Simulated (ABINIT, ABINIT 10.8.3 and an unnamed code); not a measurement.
## Excitons of KBr (Fm-3m): kernels and approximations

Aim: the absorption spectrum of KBr (Fm-3m) with electron-hole interaction, and what each part of the kernel does.

Main program and level: ABINIT 10.8.3 and the unnamed code; LDA and many-body steps on it, plane waves.

## (1) The starting structure

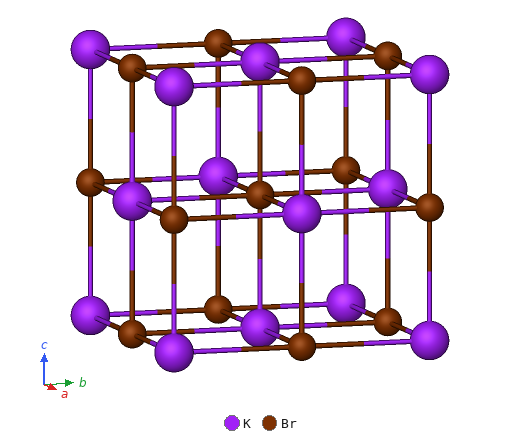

The cell as given, slightly off an axis (potassium purple, bromine brown). This picture shows the conventional cell, with its axes. Some periodic images of atoms are drawn too.

The cell and positions come from the Crystallography Open Database and are kept as given unless a step says otherwise.

## (2) Empty states on the mesh, 4×4×4 mesh, 78 bands

This step: ABINIT 10.8.3; DFT, LDA, plane waves, norm-conserving pseudopotentials.

The sums over transitions need many empty states on a uniform mesh; this step solves for them.

run.abi

```
acell 3*1.0 Angstrom
rprim 
  0.000000000000 3.300000000000 3.300000000000
  3.300000000000 -0.000000000000 3.300000000000
  3.300000000000 3.300000000000 0.000000000000
ntypat 2
znucl 19 35
natom 2
typat 1 2
xred 
  0.000000000000 0.000000000000 0.000000000000
  0.500000000000 0.500000000000 0.500000000000
pp_dirpath "pseudos"
pseudos "K.upf, Br.upf"
ecut 32
ngkpt 4 4 4
nshiftk 1
shiftk 0 0 0
kptopt 1
chksymbreak 0
iscf -2
irdden 1
istwfk *1
nband 78
nbdbuf 6
tolwfr 1e-09
nstep 60
prtvol 0
indata_prefix "in"
outdata_prefix "out"
tmpdata_prefix "tmp"
```

The run is started by

```sh
> OMP_NUM_THREADS=1 mpirun -n 4 abinit run.abi > log
```

Numbers of over 12 decimals in the logs are rounded to 6 here.

Output:

```text
.Version 10.8.3 of ABINIT. v10.8.2 released Aug 2026.

 Symmetries : space group Fm -3 m (#225); Bravais cF (face-center cubic)
[... echo of the input left out ...]
== DATASET  1 ==================================================================
-   mpi_nproc: 4, omp_nthreads: 1 (-1 if OMP is not activated)

--- !DatasetInfo
iteration_state: {dtset: 1, }
dimensions: {natom: 2, nkpt: 8, mband: 78, nsppol: 1, nspinor: 1, nspden: 1, mpw: 4279, }
cutoff_energies: {ecut:  32.0, pawecutdg:  -1.0, }
[...]
1.38506    1.38506    1.40422    1.40422    1.43731    1.57216    1.57216    1.57216
   1.63512    1.63512    1.63512    1.84869    1.91287    1.91287    1.91287    1.95201
   1.95201    2.06144    2.06144    2.06207    2.07248    2.07248
 prteigrs : prtvol=0 or 1, do not print more k-points.

== END DATASET(S) ==============================================================
================================================================================

 -outvars: echo values of variables after computation  --------
            nband          78
             nkpt           8
          spgroup         225
 [... the other variables as echoed above ...]

 Calculation completed.
```

Wall time 18 s (4 MPI ranks of Intel Xeon Platinum 8375C at 2.90GHz (Ice Lake), shared host); peak memory 0.35 GiB; 72 s of CPU time.

Numbers from this step:

```yaml
gap: 4.032 eV
k_of_the_valence_top: 0, 0, 0
k_of_the_conduction_bottom: 0, 0, 0
least_direct_gap: 4.032 eV
k_points_computed: 8
lowest_point_of_the_top_converged_band_above_the_valence_top: 48.63 eV
```

On this mesh the gap is 4.032 eV.

The density comes from a self-consistent run that is not shown.

## (3) Screening, 4×4×4 mesh, 72 bands, screening to 119.7 eV

The RPA dielectric matrix is built and inverted for each q.

This step: RPA screening on LDA, plane waves, norm-conserving pseudopotentials.

Edit run.abi of step 2 so:

```diff
@@ -20,10 +20,11 @@
 chksymbreak 0
-iscf -2
-irdden 1
 istwfk *1
-nband 78
-nbdbuf 6
-tolwfr 1e-09
-nstep 60
-prtvol 0
+occopt 1
+irdwfk 1
+optdriver 3
+nband 72
+ecuteps 4.4
+inclvkb 2
+awtr 1
+symchi 1
 indata_prefix "in"
```

Output:

```text
.Version 10.8.3 of ABINIT. v10.8.2 released Aug 2026.

 Symmetries : space group Fm -3 m (#225); Bravais cF (face-center cubic)
[... echo of the input left out ...]
== DATASET  1 ==================================================================
-   mpi_nproc: 4, omp_nthreads: 1 (-1 if OMP is not activated)

--- !DatasetInfo
iteration_state: {dtset: 1, }
dimensions: {natom: 2, nkpt: 8, mband: 72, nsppol: 1, nspinor: 1, nspden: 1, mpw: 4279, }
cutoff_energies: {ecut:  32.0, pawecutdg:  -1.0, }
[...]
--------------------------------------------------------------------------------
[... chi0 elements left out ...]
 For q-point:  0.000010 0.000020 0.000030
  dielectric constant =   2.4985
  dielectric constant without local fields =   2.9932

  Average fulfillment of the sum rule on Im[epsilon] for q-point    1 :     67.46  [%]
[... wings left out ...]
  q-point number  2        q = ( 0.250000, 0.000000, 0.000000) [r.l.u.]
--------------------------------------------------------------------------------
[... chi0 elements left out ...]
  Average fulfillment of the sum rule on Im[epsilon] for q-point    2 :     79.60  [%]

 [... 6 further q-points ...]
```

Elapsed: 13 s, on 4 MPI ranks; peak memory 0.85 GiB; 51 s of CPU time.

Numbers from this step:

```yaml
eps_infinity_with_local_fields_on_this_mesh_along_the_program_s_q_direction: 2.498
the_same_without_local_fields: 2.993
plasma_frequency: 17.52 eV
plane_waves_in_the_screening_matrix: 181
```

Local fields lower ε∞ by 17 %.

## (4) Self-energy, 4×4×4 mesh, 72 bands, screening to 119.7 eV

The self-energy is evaluated for the states that the input lists, and the levels follow from it, in one-shot runs by the linearised quasiparticle equation.

This step: G0W0 on LDA, plane waves, norm-conserving pseudopotentials.

Edit run.abi of step 3 so:

```diff
@@ -23,8 +23,15 @@
 irdwfk 1
-optdriver 3
+optdriver 4
 nband 72
+gwcalctyp 0
+ecutsigx 32
+symsigma 1
+nkptgw 1
+kptgw 
+  0.0000000000 0.0000000000 0.0000000000
+bdgw 
+  6 12
 ecuteps 4.4
-inclvkb 2
-awtr 1
-symchi 1
+irdscr 1
+ppmodel 1
 indata_prefix "in"
```

Output:

```text
.Version 10.8.3 of ABINIT. v10.8.2 released Aug 2026.

 Symmetries : space group Fm -3 m (#225); Bravais cF (face-center cubic)
[... echo of the input left out ...]
== DATASET  1 ==================================================================
-   mpi_nproc: 4, omp_nthreads: 1 (-1 if OMP is not activated)

--- !DatasetInfo
iteration_state: {dtset: 1, }
dimensions: {natom: 2, nkpt: 8, mband: 72, nsppol: 1, nspinor: 1, nspden: 1, mpw: 4279, }
cutoff_energies: {ecut:  32.0, pawecutdg:  -1.0, }
[...]
10   7.158  -8.721  -3.699  -2.887   0.856  -0.168  -6.893   1.828   8.986
       11   7.158  -8.721  -3.699  -2.887   0.856  -0.168  -6.893   1.828   8.986
       12   7.158  -8.721  -3.699  -2.887   0.856  -0.168  -6.893   1.828   8.986

== END DATASET(S) ==============================================================
================================================================================

 -outvars: echo values of variables after computation  --------
           etotal      0.0000000000E+00
            nband          72
             nkpt           8
          spgroup         225
 [... the other variables as echoed above ...]

 Calculation completed.
```

Run time: 4.6 s. Hardware: 4 MPI ranks; peak memory 0.71 GiB; 18 s of CPU time.

Numbers from this step:

| Quantity | Value |
| --- | --- |
| G0W0 gap on the points computed | 6.718 eV |
| starting gap on the mesh | 4.032 eV |
| k of the valence top | 0, 0, 0 |
| k of the conduction bottom | 0, 0, 0 |
| least direct G0W0 gap on the computed points | 6.718 eV |

The gap on the mesh goes from 4.03 eV to 6.72 eV, a correction of +2.69 eV.

The gap opens by 2.686 eV; the next steps shift the empty bands rigidly by 2.686 eV.

## (5) Excitons

Optical absorption needs the electron-hole interaction, solved here in a basis of vertical transitions on the mesh.

This step: Bethe-Salpeter equation on LDA with a scissors shift, plane waves, norm-conserving pseudopotentials.

Edit run.abi of step 4 so:

```diff
@@ -23,15 +23,17 @@
 irdwfk 1
-optdriver 4
-nband 72
-gwcalctyp 0
-ecutsigx 32
-symsigma 1
-nkptgw 1
-kptgw 
-  0.0000000000 0.0000000000 0.0000000000
-bdgw 
-  6 12
-ecuteps 4.4
+optdriver 99
+bs_calctype 1
+mbpt_sciss 2.686 eV
+bs_loband 6
+nband 14
+bs_exchange_term 1
+bs_coulomb_term 11
+bs_coupling 0
+bs_algorithm 1
+bs_freq_mesh 0 13 0.1 eV
+zcut 0.15 eV
+ecuteps 4
+ecutwfn 16
+inclvkb 2
 irdscr 1
-ppmodel 1
 indata_prefix "in"
```

Output:

```text
.Version 10.8.3 of ABINIT. v10.8.2 released Aug 2026.

 Symmetries : space group Fm -3 m (#225); Bravais cF (face-center cubic)
[... echo of the input left out ...]
== DATASET  1 ==================================================================
-   mpi_nproc: 4, omp_nthreads: 1 (-1 if OMP is not activated)

--- !DatasetInfo
iteration_state: {dtset: 1, }
dimensions: {natom: 2, nkpt: 8, mband: 14, nsppol: 1, nspinor: 1, nspden: 1, mpw: 1524, }
cutoff_energies: {ecut:  16.0, pawecutdg:  -1.0, }
electrons: {nelect:   1.60000000E+01, charge:   0.00000000E+00, occopt:   1.00000000E+00, tsmear:   1.00000000E-02, }

 Exciton: Calculation of dielectric properties by solving the Bethe-Salpeter equation
 in frequency domain and reciprocal space on a transitions basis set.
 Based on a program developed by L. Reining, V. Olevano, F. Sottile,
 S. Albrecht, and G. Onida. Incorporated in ABINIT by M. Giantomassi.

.Using double precision arithmetic ; gwpc =  8

[... cell and pseudopotentials left out ...]
--------------------------------------------------------------------------------

 ==== K-mesh for the wavefunctions ====
 Number of points in the irreducible wedge :     8
[... list of points left out ...]
 Together with 48 symmetry operations and time-reversal symmetry
 yields    64 points in the full Brillouin Zone.

 ==== Q-mesh for the screening function ====
 Number of points in the irreducible wedge :     8
[... list of points left out ...]
 Together with 48 symmetry operations and time-reversal symmetry
 yields    64 points in the full Brillouin Zone.

 vcoul_init : cutoff-mode = AUXILIARY_FUNCTION
 q-points for optical limit:   1
     1)      0.000010    0.000020    0.000030
 setmesh: FFT mesh size selected  =    24x   24x   24
          total number of points  =        13824

 ==== Fundamental parameters for the solution of the Bethe-Salpeter equation: ====
 Algorithm: Direct diagonalization.
 Dimension of the v, W matrices,  npweps  = 169
 Cutoff for the wavefunctions,    npwwfn  = 1459
 Number of k-points in the IBZ,   nkibz   = 8
 Highest empty band included,     nband   = 14
 === Spin UP ===
 Number of resonant transitions          1152
 Lowest occupied state                   6
 Highest occupied state                  8
 Lowest unoccupied state                 9
 Highest unoccupied state                14
 Minimum frequency [eV]           Emin    =   0.00
 Maximum frequency [eV]           Emax    =  13.00
 Frequency step [eV]              dE      =   0.10
 Lorentzian broadening [eV]       eta     =   0.15
 RPA L0 with KS energies and KS wavefunctions
 Scissors operator energy [eV] =          2.69
 Local fields effects (v term) included
 Excitonic effects (W term) included
 Full W_GG' included
 W is read from an external SCR file
 Resonant-only calculation (Hermitian case)

 Calculating epsilon_Macro(q-->0,w), along the following directions:
 q = (  1.146047  0.000000  0.000000) [r.l.u.]
 q = (  0.000000  1.146047  0.000000) [r.l.u.]
 q = (  0.000000  0.000000  1.146047) [r.l.u.]
 q = (  0.000000  0.992506  0.992506) [r.l.u.]
 q = (  0.992506  0.000000  0.992506) [r.l.u.]
 q = (  0.992506  0.992506  0.000000) [r.l.u.]
 Number of electrons calculated from density =   15.9975; Expected =   16.0000
 average of density, n =  0.032983
 r_s =    1.9344
 omega_plasma =   17.5185 [eV]

. Writing resonant excitonic Hamiltonian on file out_BSR; file size=   0.01 [Gb].
 Direct diagonalization of the resonant excitonic Hamiltonian, Matrix size= 1152
. Using LAPACK sequential version.
 Excitonic eigenvalues in eV up to n=   32
   5.66531   5.66733   5.66766   6.73954   6.75156   6.75399   7.14356   7.14841
   7.14864   7.17826   7.18124   7.22939   7.23808   7.23894   7.24243   7.24377
   7.24515   7.27053   7.27254   7.44220   7.44654   7.44893   7.45065   7.45303
   7.45342   7.46052   7.46135   7.46189   7.47278   7.49034   7.49614   7.49962

 First excitonic eigenvalue=    5.67 [eV]
 Last  excitonic eigenvalue=   13.18 [eV]

 GW  direct gap       6.72  0.00 [eV]
 EXC direct gap       5.67  0.00 [eV]
 EXC binding energy   1.05  0.00 [eV]

 Excitonic eigenvalues up to the GW energy gap [eV]
  1 (  5.67  0.00)
  2 (  5.67  0.00)
  3 (  5.67  0.00)

 Macroscopic dielectric function:
 omega [eV] <KS_RPA_nlf>  <GW_RPA_nlf>  <BSE>
   0.0000   2.4955   0.0000   2.0908   0.0000   2.3006   0.0000
   0.1000   2.4958   0.0009   2.0909   0.0003   2.3008   0.0006
   0.2000   2.4967   0.0019   2.0913   0.0007   2.3014   0.0012
   0.3000   2.4983   0.0028   2.0918   0.0010   2.3025   0.0019
   0.4000   2.5005   0.0038   2.0926   0.0013   2.3039   0.0025
   0.5000   2.5034   0.0048   2.0936   0.0017   2.3058   0.0031
   0.6000   2.5069   0.0058   2.0948   0.0020   2.3081   0.0038
   0.7000   2.5111   0.0068   2.0963   0.0024   2.3109   0.0044
   0.8000   2.5159   0.0078   2.0980   0.0027   2.3141   0.0051
   0.9000   2.5215   0.0089   2.0999   0.0031   2.3177   0.0058

 Writing KS-RPA macroscopic dielectric function without local fields to file: out_RPA_NLF_MDF
 Writing GW-RPA macroscopic dielectric function without local fields to file: out_GW_NLF_MDF
 Writing EXC Macroscopic dielectric function to file: out_EXC_MDF

== END DATASET(S) ==============================================================
================================================================================

 -outvars: echo values of variables after computation  --------
           etotal      0.0000000000E+00
            nband          14
             nkpt           8
          spgroup         225
 [... the other variables as echoed above ...]

 Calculation completed.
```

Wall time 46 s (4 MPI ranks); peak memory 0.41 GiB.

This step gave:

```
direct gap of the transition levels                            : 6.718 eV
transitions in the window                                      : 1152
first strong exciton (over a fiftieth of the strongest listed) : 5.665 eV
lowest state                                                   : 5.665 eV
binding of the lowest state below the direct gap               : 1.053 eV
Coulomb term of one mesh cell                                  : 0.9842 eV
```

The binding is 1.1 times the screened Coulomb term of one mesh cell (0.98 eV), so it is not shown settled.

The lowest state lies at 5.665 eV, 1.053 eV under the direct gap.

Lines within 3 meV are set at the lowest of them, and the highest group, which the list may cut short, is left out; lines within 3 meV are set at the lowest of them, and the highest group, which the list may cut short, is left out. Exciton lines, with heights relative to the strongest:

| position (eV) | lines merged | oscillator strength, relative |
| --- | --- | --- |
| 5.665 | 3 | 88 |
| 6.739 | 1 | 55 |
| 6.752 | 2 | 100 |
| 7.144 | 1 | 0.0 |
| 7.148 | 2 | 0.0 |
| 7.178 | 2 | 0.0 |
| 7.229 | 1 | 0.0 |

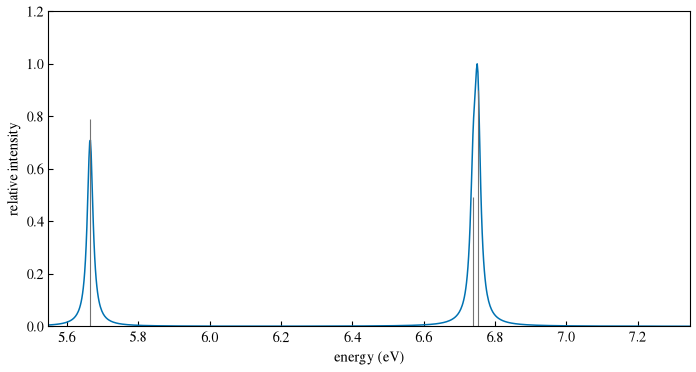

The exciton spectrum, broadened with Lorentzians of width 0.020 eV; bars mark the lines.

The ε₂ has structure finer than the step of the table below, so its rows give means over 1 eV, whole bins alone (the curve runs from 0 to 13 eV). Peaks (eV: height): BSE 5.7: 3.32, 6.7: 5.51, 8.0: 3.06, 9.9: 3.68, 10.4: 3.98, 12.0: 2.76; no electron-hole interaction 6.7: 1.09, 8.2: 3.29, 9.4: 5.42, 10.4: 3.88, 10.9: 3.18, 11.8: 5.15; Kohn-Sham, no shift 4.0: 1.06, 5.7: 3.24, 6.7: 5.54, 7.7: 3.89, 8.2: 3.16, 9.1: 5.17.

Mean over the three Cartesian directions of q; broadening 0.15 eV; transition window only. Limits: finite bands, cutoff and mesh; no spin-orbit coupling; exciton not shown settled in the k mesh. ε₂ against photon energy; means over each step:

| photon energy (eV) | BSE | no electron-hole interaction | Kohn-Sham, no shift |
| --- | --- | --- | --- |
| 1 | 0.00658 | 0.00345 | 0.0101 |
| 2 | 0.0150 | 0.00741 | 0.0249 |
| 3 | 0.0291 | 0.0127 | 0.0660 |
| 4 | 0.0638 | 0.0209 | 0.480 |
| 5 | 0.386 | 0.0375 | 0.794 |
| 6 | 1.55 | 0.128 | 2.36 |
| 7 | 2.69 | 0.492 | 3.56 |
| 8 | 2.50 | 1.70 | 2.88 |
| 9 | 1.66 | 2.90 | 3.68 |
| 10 | 3.04 | 3.12 | 2.63 |
| 11 | 2.64 | 2.66 | 0.684 |
| 12 | 1.97 | 3.76 | 0.126 |

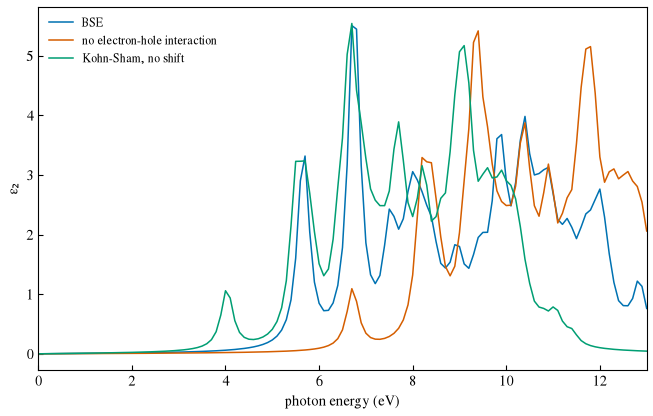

ε₂, plotted against photon energy.

## (6) Triplet (no exchange term)

Edit run.abi of step 5 so:

```diff
@@ -27,4 +27,4 @@
 bs_loband 6
-nband 14
-bs_exchange_term 1
+nband 10
+bs_exchange_term 0
 bs_coulomb_term 11
@@ -32,3 +32,3 @@
 bs_algorithm 1
-bs_freq_mesh 0 13 0.1 eV
+bs_freq_mesh 0 11 0.1 eV
 zcut 0.15 eV
```

Output:

```text
.Version 10.8.3 of ABINIT. v10.8.2 released Aug 2026.

 Symmetries : space group Fm -3 m (#225); Bravais cF (face-center cubic)
[... echo of the input left out ...]
== DATASET  1 ==================================================================
-   mpi_nproc: 4, omp_nthreads: 1 (-1 if OMP is not activated)

--- !DatasetInfo
iteration_state: {dtset: 1, }
dimensions: {natom: 2, nkpt: 8, mband: 10, nsppol: 1, nspinor: 1, nspden: 1, mpw: 1524, }
cutoff_energies: {ecut:  16.0, pawecutdg:  -1.0, }
electrons: {nelect:   1.60000000E+01, charge:   0.00000000E+00, occopt:   1.00000000E+00, tsmear:   1.00000000E-02, }

 Exciton: Calculation of dielectric properties by solving the Bethe-Salpeter equation
 in frequency domain and reciprocal space on a transitions basis set.
 Based on a program developed by L. Reining, V. Olevano, F. Sottile,
 S. Albrecht, and G. Onida. Incorporated in ABINIT by M. Giantomassi.

.Using double precision arithmetic ; gwpc =  8

[... cell and pseudopotentials left out ...]
--------------------------------------------------------------------------------

 ==== K-mesh for the wavefunctions ====
 Number of points in the irreducible wedge :     8
[... list of points left out ...]
 Together with 48 symmetry operations and time-reversal symmetry
 yields    64 points in the full Brillouin Zone.

 ==== Q-mesh for the screening function ====
 Number of points in the irreducible wedge :     8
[... list of points left out ...]
 Together with 48 symmetry operations and time-reversal symmetry
 yields    64 points in the full Brillouin Zone.

 vcoul_init : cutoff-mode = AUXILIARY_FUNCTION
 q-points for optical limit:   1
     1)      0.000010    0.000020    0.000030
 setmesh: FFT mesh size selected  =    24x   24x   24
[...]
average of density, n =  0.032983
 r_s =    1.9344
 omega_plasma =   17.5185 [eV]

. Writing resonant excitonic Hamiltonian on file out_BSR; file size=   0.00 [Gb].
 Direct diagonalization of the resonant excitonic Hamiltonian, Matrix size= 384
. Using LAPACK sequential version.
 Excitonic eigenvalues in eV up to n=   32
   5.63063   5.63382   5.63428   6.65123   6.66776   6.67051   7.14828   7.15096
   7.15223   7.16024   7.16487   7.22177   7.22387   7.22785   7.24086   7.24891
   7.25294   7.27876   7.28015   7.40551   7.42904   7.43569   7.45178   7.45236
   7.45472   7.46172   7.46479   7.46564   7.47853   7.47986   7.48315   7.48506

 First excitonic eigenvalue=    5.63 [eV]
 Last  excitonic eigenvalue=   10.94 [eV]

 GW  direct gap       6.72  0.00 [eV]
 EXC direct gap       5.63  0.00 [eV]
 EXC binding energy   1.09  0.00 [eV]

 Excitonic eigenvalues up to the GW energy gap [eV]
  1 (  5.63  0.00)
  2 (  5.63  0.00)
  3 (  5.63  0.00)
  4 (  6.65  0.00)
  5 (  6.67  0.00)
  6 (  6.67  0.00)

 Macroscopic dielectric function:
 omega [eV] <KS_RPA_nlf>  <GW_RPA_nlf>  <BSE>
   0.0000   1.9217   0.0000   1.6461   0.0000   1.8320   0.0000
   0.1000   1.9219   0.0007   1.6462   0.0002   1.8321   0.0005
   0.2000   1.9227   0.0015   1.6464   0.0005   1.8327   0.0011
[...]
0.8000   1.9378   0.0062   1.6513   0.0020   1.8434   0.0044
   0.9000   1.9422   0.0070   1.6527   0.0022   1.8465   0.0050

 Writing KS-RPA macroscopic dielectric function without local fields to file: out_RPA_NLF_MDF
 Writing GW-RPA macroscopic dielectric function without local fields to file: out_GW_NLF_MDF
 Writing EXC Macroscopic dielectric function to file: out_EXC_MDF

== END DATASET(S) ==============================================================
================================================================================

 -outvars: echo values of variables after computation  --------
           etotal      0.0000000000E+00
            nband          10
             nkpt           8
          spgroup         225
 [... the other variables as echoed above ...]

 Calculation completed.
```

It took 6.8 s on 4 MPI ranks; peak memory 0.37 GiB.

The lowest triplet lies at 5.631 eV; without spin-orbit coupling triplets are dark, so no spectrum is read.

[end of part 1 of 3]

[Paths, hosts, dates, memory and timing lines, banners, echoed tables and standing remarks are left out of the program output.]

[Logs are printed without paths, hosts, clocks, repeated set-up lines and the standing remarks that a program may print on its own settings, such as how far it seeks lower states.]

[Runs of the session that timed out or met a known fault of the program may be left out.]

[Hosts, paths, dates, database ids (printed as entryN), source tags and the programs' standing remarks are cut or masked in the printed files.]

[G0W0 gaps are taken among the corrected bands and points alone; a level outside them can change the order at an edge.]

[Where the unnamed code stands beside ABINIT at settings called matched, ABINIT's density can come from a denser mesh and the files from another edition; pairs whose starting gaps differed by over 0.03 eV were left out, so agreement reads better than it is.]
